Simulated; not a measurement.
## CH2F4Ge: single-point calculation

CH2F4Ge, multiplicity 3, computed with UKS PBE0-DH/aug-pcseg-2.

The geometry comes from this level: PBE0-D4/def2-TZVP. Figures and captions count atoms from 1; the log counts them from 0 in places.

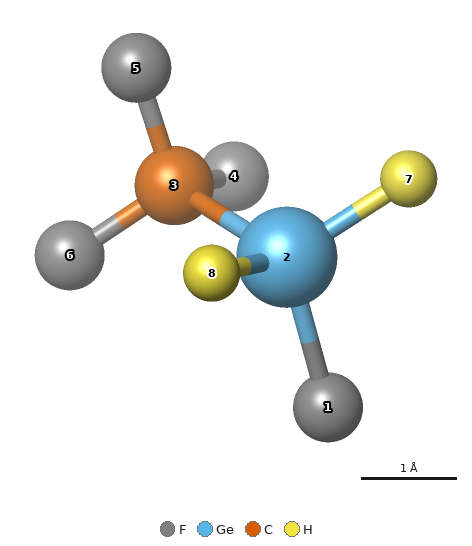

Figure 1. The structure (ball-and-stick view, seen at a tilt; atoms are numbered from 1 in the order of the input). Sticks mark near contacts. Bond lengths as drawn: C–F 1.34 to 1.35 Å, C–Ge 2.01 Å, F–Ge 1.73 Å and Ge–H 1.53 Å.

Results in brief:

```tsv
quantity	value
outcome	converged
total energy	−68432.7192 eV
mean-field energy	−68427.0986 eV
⟨S²⟩	2.008
SCF solution under orbital rotations	stable
largest force (length of the vector)	5.174 eV/Å
dipole moment	1.93 D
hardware	4 threads of Arm Neoverse V1, 23 GiB of memory available, shared host
wall time	2.2 min (CPU time 8.7 min)
peak memory	2.3 GiB
```

Input:
```yaml
crystal:
  periodic: [false, false, false]
  atoms:
    - {symbol: F, position_ang: [-1.251219, -1.751951, 0.323457]}
    - {symbol: Ge, position_ang: [0.279231, -0.961997, 0.133978]}
    - {symbol: C, position_ang: [-0.166258, 0.973354, -0.155734]}
    - {symbol: F, position_ang: [-0.911982, 1.164369, -1.249839]}
    - {symbol: F, position_ang: [0.965693, 1.684652, -0.313528]}
    - {symbol: F, position_ang: [-0.827687, 1.502571, 0.879655]}
    - {symbol: H, position_ang: [0.948946, -1.537555, -1.114532]}
    - {symbol: H, position_ang: [1.055274, -1.130543, 1.440844]}
basis:
  gaussian: {orbitals: aug-pcseg-2}
magnetization: {spin_polarized: true, initial_magnetization: 2}
hamiltonian: {xc: {name: PBE0-DH}}
output: {forces: true}
```

Run as:
```bash
dft run in.yaml --threads 4 --pin off --events-out ev --progress --plain --max-ram 10444MiB
```

Output:
```
Functional definition: PBE0-DH
  name "PBE0-DH"
  cite "Brémond & Adamo, J. Chem. Phys. 135, 024106 (2011) doi:10.1063/1.3604569"
  cite "Perdew, Burke & Ernzerhof, Phys. Rev. Lett. 77, 3865 (1996) doi:10.1103/PhysRevLett.77.3865"
  parameter a = 1/2
  parameter c = 1/8
  exchange = (1 - a)*pbe_x + a*exact_x
  correlation = (1 - c)*pbe_c + c*(mp2_os + mp2_ss)
2177 factors; integrals over basis functions are off by at most 8.6e-4 eV
mean field evaluation 1: about -68422.8525 eV, gradient 3.5e1 eV
mean field evaluation 2: about -68422.9322 eV, gradient 3.5e1 eV
mean field evaluation 4: about -68426.4878 eV, gradient 1.2e1 eV
mean field evaluation 8: about -68427.0432 eV, gradient 8.7e-1 eV
mean field evaluation 16: about -68427.0979 eV, gradient 6.8e-2 eV
mean field evaluation 32: about -68427.0985 eV, gradient 7.6e-5 eV
mean field evaluation 64: about -68425.3457 eV, gradient 3.9e0 eV
mean field -68427.09852248 eV, -2514.6494891478 hartree, gradient 9.1e-6 eV, S^2 2.008069; 7 other end points of the search recorded, 0 dependent functions left out
14 core orbitals not correlated: weight in the atoms' cores, before any rotation towards them, 1.000 or more for the frozen orbitals, at most 0.000 for the correlated occupied ones
reference -68427.09857453 eV, -2514.6494910608 hartree; 25, 23 occupied and 296, 298 virtual orbitals, 2177 factors
second order -44.96515550 eV of doubles, -0.00000000 eV of singles
the calculation of the forces begins
Total energy: -68432.71921897 eV, -2514.8560459341 hartree
Atom 0 at    -1.251219    -1.751951     0.323457 Å, force    -1.422513    -0.036594     0.065214 eV/Å
Atom 1 at     0.279231    -0.961997     0.133978 Å, force     3.149263    -2.758988     0.306905 eV/Å
Atom 2 at    -0.166258     0.973354    -0.155734 Å, force    -1.699242     4.835645    -0.705101 eV/Å
Atom 3 at    -0.911982     1.164369    -1.249839 Å, force     0.893018    -0.907556     0.592285 eV/Å
Atom 4 at     0.965693     1.684652    -0.313528 Å, force    -0.788248    -0.875306     0.172562 eV/Å
Atom 5 at    -0.827687     1.502571     0.879655 Å, force     0.854847    -1.052452    -0.346205 eV/Å
Atom 6 at     0.948946    -1.537555    -1.114532 Å, force    -0.504813     0.354615    -0.311677 eV/Å
Atom 7 at     1.055274    -1.130543     1.440844 Å, force    -0.482312     0.440635     0.226017 eV/Å
Dipole moment:     0.166733     0.359334    -0.064015 e Å
```

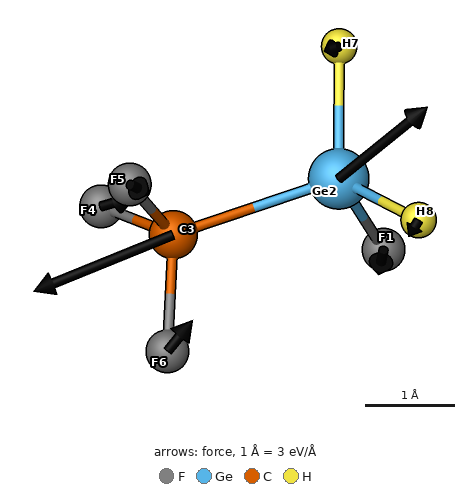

Figure 2. Forces on the atoms as black arrows (ball-and-stick view, seen at a tilt; atoms are numbered from 1 in the order of the input). The largest act on C3 (5.17 eV/Å); Ge2 (4.20 eV/Å). The geometry is not a stationary point of this energy.
